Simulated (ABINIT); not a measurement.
**Ag3SI (Pm-3m): changed settings of a GW run in ABINIT**

What do changed inputs do to GW on Ag3SI (Pm-3m)?

Calculated with ABINIT 10.8.3; PBEsol and many-body steps on it, plane waves.

### 1. Set-up

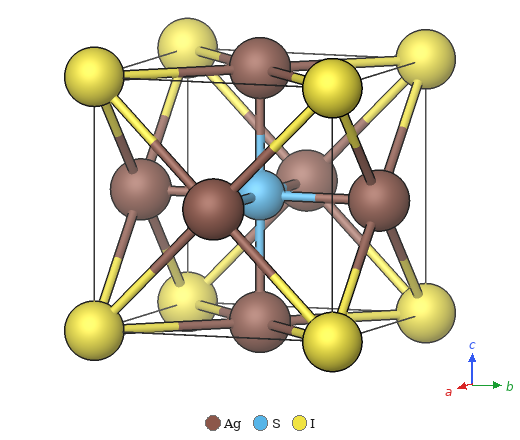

The cell as given, slightly off an axis (silver brown, sulfur blue, iodine yellow). Some periodic images of atoms are drawn too.

Structure file:

```cif
data_structure
_symmetry_space_group_name_H-M 'Pm-3m'
_symmetry_Int_Tables_number 221
_cell_length_a 4.8900
_cell_length_b 4.8900
_cell_length_c 4.8900
_cell_angle_alpha 90.000
_cell_angle_beta 90.000
_cell_angle_gamma 90.000
_cell_volume 116.93
loop_
_atom_site_label
_atom_site_type_symbol
_atom_site_symmetry_multiplicity
_atom_site_Wyckoff_symbol
_atom_site_fract_x
_atom_site_fract_y
_atom_site_fract_z
_atom_site_occupancy
Ag1 Ag 3 c 0.50000 0.50000 0.00000 1
S1 S 1 b 0.50000 0.50000 0.50000 1
I1 I 1 a 0.00000 0.00000 0.00000 1
```

The cell and positions come from the Crystallography Open Database and are kept as given unless a step says otherwise. Spin-orbit coupling is left out unless a step names it.

### 2. Screening, 2×2×2 mesh, 112 bands, screening to 114.3 eV

This step: ABINIT 10.8.3; RPA screening on PBEsol, plane waves, norm-conserving pseudopotentials.

The RPA dielectric matrix is built and inverted for each q.

run.abi

```
acell 3*1.0 Angstrom
rprim 
  4.890000000000 0.000000000000 0.000000000000
  0.000000000000 4.890000000000 0.000000000000
  0.000000000000 0.000000000000 4.890000000000
ntypat 3
znucl 47 16 53
natom 5
typat 1 1 1 2 3
xred 
  0.500000000000 0.500000000000 0.000000000000
  0.000000000000 0.500000000000 0.500000000000
  0.500000000000 0.000000000000 0.500000000000
  0.500000000000 0.500000000000 0.500000000000
  0.000000000000 0.000000000000 0.000000000000
pp_dirpath "pseudos"
pseudos "Ag.upf, S.upf, I.upf"
ecut 37
ngkpt 2 2 2
nshiftk 1
shiftk 0 0 0
kptopt 1
chksymbreak 0
istwfk *1
occopt 1
irdwfk 1
optdriver 3
nband 112
ecuteps 4.2
inclvkb 2
awtr 1
symchi 1
indata_prefix "in"
outdata_prefix "out"
tmpdata_prefix "tmp"
```

On the command line:

```sh
> OMP_NUM_THREADS=1 mpirun -n 4 abinit run.abi > log
```

The log of the run:

```text
.Version 10.8.3 of ABINIT. v10.8.2 released Aug 2026.

 Symmetries : space group Pm -3 m (#221); Bravais cP (primitive cubic)
[... echo of the input left out ...]
== DATASET  1 ==================================================================
-   mpi_nproc: 4, omp_nthreads: 1 (-1 if OMP is not activated)

--- !DatasetInfo
iteration_state: {dtset: 1, }
dimensions: {natom: 5, nkpt: 4, mband: 112, nsppol: 1, nspinor: 1, nspden: 1, mpw: 8480, }
cutoff_energies: {ecut:  37.0, pawecutdg:  -1.0, }
electrons: {nelect:   7.00000000E+01, charge:   0.00000000E+00, occopt:   1.00000000E+00, tsmear:   1.00000000E-02, }

 SCREENING: Calculation of the susceptibility and dielectric matrices

 Based on a program developped by R.W. Godby, V. Olevano, G. Onida, and L. Reining.
 Incorporated in ABINIT by V. Olevano, G.-M. Rignanese, and M. Torrent.
.Using double precision arithmetic ; gwpc =  8

[... cell and pseudopotentials left out ...]
--------------------------------------------------------------------------------

 ==== K-mesh for the wavefunctions ====
 Number of points in the irreducible wedge :     4
[... list of points left out ...]
 Together with 48 symmetry operations and time-reversal symmetry
 yields     8 points in the full Brillouin Zone.

 ==== Q-mesh for the screening function ====
 Number of points in the irreducible wedge :     4
[... list of points left out ...]
 Together with 48 symmetry operations and time-reversal symmetry
 yields     8 points in the full Brillouin Zone.

 setmesh: FFT mesh size selected  =    36x   36x   36
          total number of points  =        46656

 vcoul_init : cutoff-mode = AUXILIARY_FUNCTION
 q-points for optical limit:   1
     1)      0.000010    0.000020    0.000030

- screening: taking advantage of time-reversal symmetry
- Maximum band index for partially occupied states nbvw = 35
- Remaining bands to be divided among processors   nbcw = 77
- Number of bands treated by each node ~19

 Number of electrons calculated from density =   70.0000; Expected =   70.0000
 average of density, n =  0.088710
 r_s =    1.3910
 omega_plasma =   28.7305 [eV]

 calculating chi0 at frequencies [eV] :
  1    0.000000E+00    0.000000E+00
  2    0.000000E+00    2.873049E+01

--------------------------------------------------------------------------------
  q-point number  1        q = ( 0.000000, 0.000000, 0.000000) [r.l.u.]
--------------------------------------------------------------------------------
[... chi0 elements left out ...]
 For q-point:  0.000010 0.000020 0.000030
  dielectric constant =  22.4745
  dielectric constant without local fields =  24.0679

  Average fulfillment of the sum rule on Im[epsilon] for q-point    1 :     38.99  [%]
[... wings left out ...]
  q-point number  2        q = ( 0.500000, 0.000000, 0.000000) [r.l.u.]
--------------------------------------------------------------------------------
[... chi0 elements left out ...]
  Average fulfillment of the sum rule on Im[epsilon] for q-point    2 :     46.02  [%]

 [... 2 further q-points ...]
```

Elapsed: 60 s, on 4 MPI ranks of Intel Xeon Platinum 8175M at 2.50GHz (Skylake/Cascade Lake), shared host; peak memory 1.2 GiB; 4 min of CPU time.

This step gave:

```yaml
eps_infinity_with_local_fields_on_this_mesh_along_the_program_s_q_direction: 22.47
the_same_without_local_fields: 24.07
plasma_frequency: 28.73 eV
plane_waves_in_the_screening_matrix: 341
```

Local fields lower ε∞ by 7 %. On a Γ-centred mesh this coarse the value itself is usually too large, while a short band sum pulls it down.

### 3. Base

The self-energy is evaluated for the states that the input lists, and the levels follow from it, in one-shot runs by the linearised quasiparticle equation.

This step: G0W0 on PBEsol, plane waves, norm-conserving pseudopotentials.

run.abi: that of step 2 with these lines changed.

```diff
@@ -26,8 +26,17 @@
 irdwfk 1
-optdriver 3
+optdriver 4
 nband 112
+gwcalctyp 0
+ecutsigx 37
+symsigma 1
+nkptgw 2
+kptgw 
+  0.5000000000 0.5000000000 0.0000000000
+  0.0000000000 0.0000000000 0.0000000000
+bdgw 
+  34 37
+  33 38
 ecuteps 4.2
-inclvkb 2
-awtr 1
-symchi 1
+irdscr 1
+ppmodel 1
 indata_prefix "in"
```

The log of the run:

```text
.Version 10.8.3 of ABINIT. v10.8.2 released Aug 2026.

 Symmetries : space group Pm -3 m (#221); Bravais cP (primitive cubic)
[... echo of the input left out ...]
== DATASET  1 ==================================================================
-   mpi_nproc: 4, omp_nthreads: 1 (-1 if OMP is not activated)

--- !DatasetInfo
iteration_state: {dtset: 1, }
dimensions: {natom: 5, nkpt: 4, mband: 112, nsppol: 1, nspinor: 1, nspden: 1, mpw: 8480, }
cutoff_energies: {ecut:  37.0, pawecutdg:  -1.0, }
electrons: {nelect:   7.00000000E+01, charge:   0.00000000E+00, occopt:   1.00000000E+00, tsmear:   1.00000000E-02, }

 SIGMA: Calculation of the GW corrections

 Based on a program developped by R.W. Godby, V. Olevano, G. Onida, and L. Reining.
 Incorporated in ABINIT by V. Olevano, G.-M. Rignanese, and M. Torrent.
.Using double precision arithmetic ; gwpc =  8

[... cell and pseudopotentials left out ...]
--------------------------------------------------------------------------------

 ==== K-mesh for the wavefunctions ====
 Number of points in the irreducible wedge :     4
[... list of points left out ...]
 Together with 48 symmetry operations and time-reversal symmetry
 yields     8 points in the full Brillouin Zone.

 ==== Q-mesh for screening function ====
 Number of points in the irreducible wedge :     4
[... list of points left out ...]
 Together with 48 symmetry operations and time-reversal symmetry
 yields     8 points in the full Brillouin Zone.

 vcoul_init : cutoff-mode = AUXILIARY_FUNCTION
 q-points for optical limit:   1
     1)      0.000010    0.000020    0.000030
 setmesh: FFT mesh size selected  =    54x   54x   54
          total number of points  =       157464

 Number of electrons calculated from density =   70.0000; Expected =   70.0000
 average of density, n =  0.088710
 r_s =    1.3910
 omega_plasma =   28.7305 [eV]

 === KS Band Gaps ===
  >>>> For spin  1
   Minimum direct gap =   0.9045 [eV], located at k-point      :   0.5000  0.5000  0.0000
   Fundamental gap    =   0.6742 [eV], Top of valence bands at :   0.5000  0.5000  0.0000
                                       Bottom of conduction at :   0.0000  0.0000  0.0000
 SIGMA fundamental parameters:
 PLASMON POLE MODEL  1
 number of plane-waves for SigmaX                 8409
 number of plane-waves for SigmaC and W            341
 number of plane-waves for wavefunctions          8409
 number of bands                                   112
 number of independent spin polarizations            1
 number of spinorial components                      1
 number of k-points in IBZ                           4
 number of q-points in IBZ                           4
 number of symmetry operations                      48
 number of k-points in BZ                            8
 number of q-points in BZ                            8
 number of frequencies for dSigma/dE                 9
 frequency step for dSigma/dE [eV]                0.25
 number of omega for Sigma on real axis              0
 max omega for Sigma on real axis  [eV]           0.00
 zcut for avoiding poles [eV]                     0.10

 EPSILON^-1 parameters (SCR file):
 dimension of the eps^-1 matrix on file            341
 dimension of the eps^-1 matrix used               341
 number of plane-waves for wavefunctions          8409
 number of bands                                   112
 number of q-points in IBZ                           4
 number of frequencies                               2
 number of real frequencies                          1
 number of imag frequencies                          1

 matrix elements of self-energy operator (all in [eV])

 Perturbative Calculation

--- !SelfEnergy_ee
iteration_state: {dtset: 1, }
kpoint     : [   0.500,    0.500,    0.000, ]
spin       : 1
KS_gap     :    0.904
QP_gap     :    1.599
Delta_QP_KS:    0.694
data: !SigmaeeData |
     Band     E0 <VxcDFT>   SigX SigC(E0)      Z dSigC/dE  Sig(E)    E-E0       E
       34   5.745 -17.398 -20.387   3.080   0.790  -0.265 -17.326   0.072   5.817
       35   5.745 -17.398 -20.387   3.080   0.790  -0.265 -17.326   0.072   5.817
       36   6.650 -11.398  -6.791  -3.661   0.810  -0.235 -10.632   0.766   7.416
       37   7.605  -9.347  -5.307  -3.480   0.818  -0.222  -8.889   0.459   8.064

--- !SelfEnergy_ee
iteration_state: {dtset: 1, }
kpoint     : [   0.000,    0.000,    0.000, ]
spin       : 1
KS_gap     :    2.364
QP_gap     :    3.291
Delta_QP_KS:    0.927
data: !SigmaeeData |
     Band     E0 <VxcDFT>   SigX SigC(E0)      Z dSigC/dE  Sig(E)    E-E0       E
       33   4.056 -11.567 -14.342   2.582   0.791  -0.265 -11.719  -0.152   3.903
       34   4.056 -11.567 -14.342   2.582   0.791  -0.265 -11.719  -0.152   3.903
       35   4.056 -11.567 -14.342   2.582   0.791  -0.265 -11.719  -0.152   3.903
       36   6.419 -15.054 -11.264  -2.822   0.800  -0.250 -14.279   0.775   7.194
       37   7.703 -12.962  -8.540  -3.428   0.809  -0.236 -12.157   0.805   8.508
       38   7.703 -12.962  -8.540  -3.428   0.809  -0.236 -12.157   0.805   8.508

== END DATASET(S) ==============================================================
================================================================================

 -outvars: echo values of variables after computation  --------
           etotal      0.0000000000E+00
            nband         112
             nkpt           4
          spgroup         221
 [... the other variables as echoed above ...]

 Calculation completed.
```

Elapsed: 24 s, on 4 MPI ranks; peak memory 1.2 GiB.

Numbers from this step:

| Property | Result |
| --- | --- |
| G0W0 gap on the points computed | 1.377 eV |
| starting gap on the mesh | 0.6743 eV |
| k of the valence top | 0.5, 0.5, 0 |
| k of the conduction bottom | 0, 0, 0 |
| Z at the valence top | 0.79 |
| Z at the conduction bottom | 0.8 |
| least direct G0W0 gap on the computed points | 1.599 eV |

The gap on the mesh goes from 0.67 eV to 1.38 eV, a correction of +0.70 eV.

### 4. Exchange cutoff

run.abi: that of step 3 with these lines changed.

```diff
@@ -29,3 +29,3 @@
 gwcalctyp 0
-ecutsigx 37
+ecutsigx 11.1
 symsigma 1
```

The log of the run:

```text
.Version 10.8.3 of ABINIT. v10.8.2 released Aug 2026.

 Symmetries : space group Pm -3 m (#221); Bravais cP (primitive cubic)
[... echo of the input left out ...]
== DATASET  1 ==================================================================
-   mpi_nproc: 4, omp_nthreads: 1 (-1 if OMP is not activated)

--- !DatasetInfo
iteration_state: {dtset: 1, }
dimensions: {natom: 5, nkpt: 4, mband: 112, nsppol: 1, nspinor: 1, nspden: 1, mpw: 8480, }
cutoff_energies: {ecut:  37.0, pawecutdg:  -1.0, }
electrons: {nelect:   7.00000000E+01, charge:   0.00000000E+00, occopt:   1.00000000E+00, tsmear:   1.00000000E-02, }

 SIGMA: Calculation of the GW corrections

 Based on a program developped by R.W. Godby, V. Olevano, G. Onida, and L. Reining.
 Incorporated in ABINIT by V. Olevano, G.-M. Rignanese, and M. Torrent.
.Using double precision arithmetic ; gwpc =  8

[... cell and pseudopotentials left out ...]
--------------------------------------------------------------------------------

 ==== K-mesh for the wavefunctions ====
 Number of points in the irreducible wedge :     4
[... list of points left out ...]
 Together with 48 symmetry operations and time-reversal symmetry
 yields     8 points in the full Brillouin Zone.

 ==== Q-mesh for screening function ====
 Number of points in the irreducible wedge :     4
[... list of points left out ...]
 Together with 48 symmetry operations and time-reversal symmetry
 yields     8 points in the full Brillouin Zone.

 vcoul_init : cutoff-mode = AUXILIARY_FUNCTION
 q-points for optical limit:   1
     1)      0.000010    0.000020    0.000030
 setmesh: FFT mesh size selected  =    40x   40x   40
          total number of points  =        64000

 Number of electrons calculated from density =   70.0000; Expected =   70.0000
[...]
number of omega for Sigma on real axis              0
 max omega for Sigma on real axis  [eV]           0.00
 zcut for avoiding poles [eV]                     0.10

 EPSILON^-1 parameters (SCR file):
 dimension of the eps^-1 matrix on file            341
 dimension of the eps^-1 matrix used               341
 number of plane-waves for wavefunctions          8409
 number of bands                                   112
 number of q-points in IBZ                           4
 number of frequencies                               2
 number of real frequencies                          1
 number of imag frequencies                          1

 matrix elements of self-energy operator (all in [eV])

 Perturbative Calculation

--- !SelfEnergy_ee
iteration_state: {dtset: 1, }
kpoint     : [   0.500,    0.500,    0.000, ]
spin       : 1
KS_gap     :    0.904
QP_gap     :    1.228
Delta_QP_KS:    0.323
data: !SigmaeeData |
     Band     E0 <VxcDFT>   SigX SigC(E0)      Z dSigC/dE  Sig(E)    E-E0       E
       34   5.745 -17.398 -19.754   3.080   0.790  -0.265 -16.826   0.572   6.317
       35   5.745 -17.398 -19.754   3.080   0.790  -0.265 -16.826   0.572   6.317
       36   6.650 -11.398  -6.631  -3.661   0.810  -0.235 -10.503   0.896   7.545
[...]
--- !SelfEnergy_ee
iteration_state: {dtset: 1, }
kpoint     : [   0.000,    0.000,    0.000, ]
spin       : 1
KS_gap     :    2.364
QP_gap     :    3.667
Delta_QP_KS:    1.304
data: !SigmaeeData |
     Band     E0 <VxcDFT>   SigX SigC(E0)      Z dSigC/dE  Sig(E)    E-E0       E
[...]
37   7.703 -12.962  -8.188  -3.428   0.809  -0.236 -11.873   1.089   8.792
       38   7.703 -12.962  -8.188  -3.428   0.809  -0.236 -11.873   1.089   8.792

== END DATASET(S) ==============================================================
================================================================================

 -outvars: echo values of variables after computation  --------
           etotal      0.0000000000E+00
            nband         112
             nkpt           4
          spgroup         221
 [... the other variables as echoed above ...]

 Calculation completed.
```

The job ended after 18 s (4 MPI ranks; peak memory 0.98 GiB).

Numbers from this step:

```yaml
g0w0_gap_on_the_points_computed: 1.228 eV
starting_gap_on_the_mesh: 0.6743 eV
k_of_the_valence_top: 0.5, 0.5, 0
k_of_the_conduction_bottom: 0.5, 0.5, 0
z_at_the_valence_top: 0.79
z_at_the_conduction_bottom: 0.81
least_direct_g0w0_gap_on_the_computed_points: 1.228 eV
```

(Part 1 of 2 ends here.)

[Paths, hosts, dates, memory and timing lines, banners, echoed tables and standing remarks are left out of the program output.]

[Logs are printed without paths, hosts, clocks, repeated set-up lines and the standing remarks that a program may print on its own settings, such as how far it seeks lower states.]

[Runs of the session that timed out or met a known fault of the program may be left out.]

[Hosts, paths, dates, database ids (printed as entryN), source tags and the programs' standing remarks are cut or masked in the printed files.]

[G0W0 gaps are taken among the corrected bands and points alone; a level outside them can change the order at an edge.]

[Where the unnamed code stands beside ABINIT at settings called matched, ABINIT's density can come from a denser mesh and the files from another edition; pairs whose starting gaps differed by over 0.03 eV were left out, so agreement reads better than it is.]
